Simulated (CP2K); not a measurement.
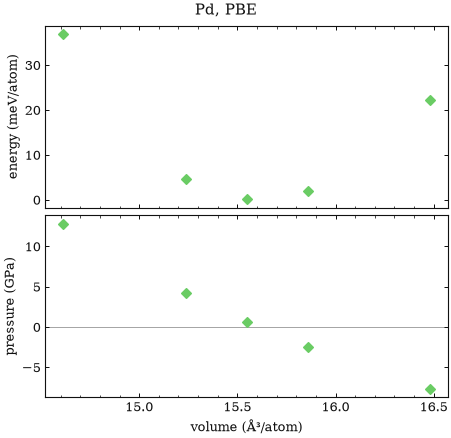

Plotted: energy and pressure against volume for Pd, space group Im-3m (No. 229).

Cell as given: a = 2.723 Å, b = 2.723 Å, c = 2.723 Å, α = 109.47°, β = 109.47°, γ = 109.47°; 1 atom.

How it was computed, with CP2K 2026.2: DFT in Gaussian orbitals with a plane-wave density, no spin polarisation; energies at scaled volumes of the given cell, shape and fractions fixed, counted from the fit's minimum, third-order Birch-Murnaghan fit. Level: PBE.

- k mesh: 12×12×12
- occupations: Fermi–Dirac
- smearing width: 0.05 eV
- potentials: GTH PBE with UZH TZVP basis
- density cutoff: 6803 eV
- program settings: ngrids 4, basis sets Pd TZVP-MOLOPT-PBE-GTH-q18, cutoff ry 500 Ry, rel cutoff ry 60 Ry

The points at volume 14.93 Å³/atom and 16.17 Å³/atom are left out of the plot. What values does the calculation give there?

| volume (Å³/atom) | energy (meV/atom) | pressure (GPa) |
| --- | --- | --- |
| 14.93 | 16.62 | 8.23 |
| 16.17 | 9.68 | −5.28 |

Run time: the PBE equation of state behind this took 9.4 min on one thread of Arm Neoverse V2. The host was shared with other jobs, which can slow a run.
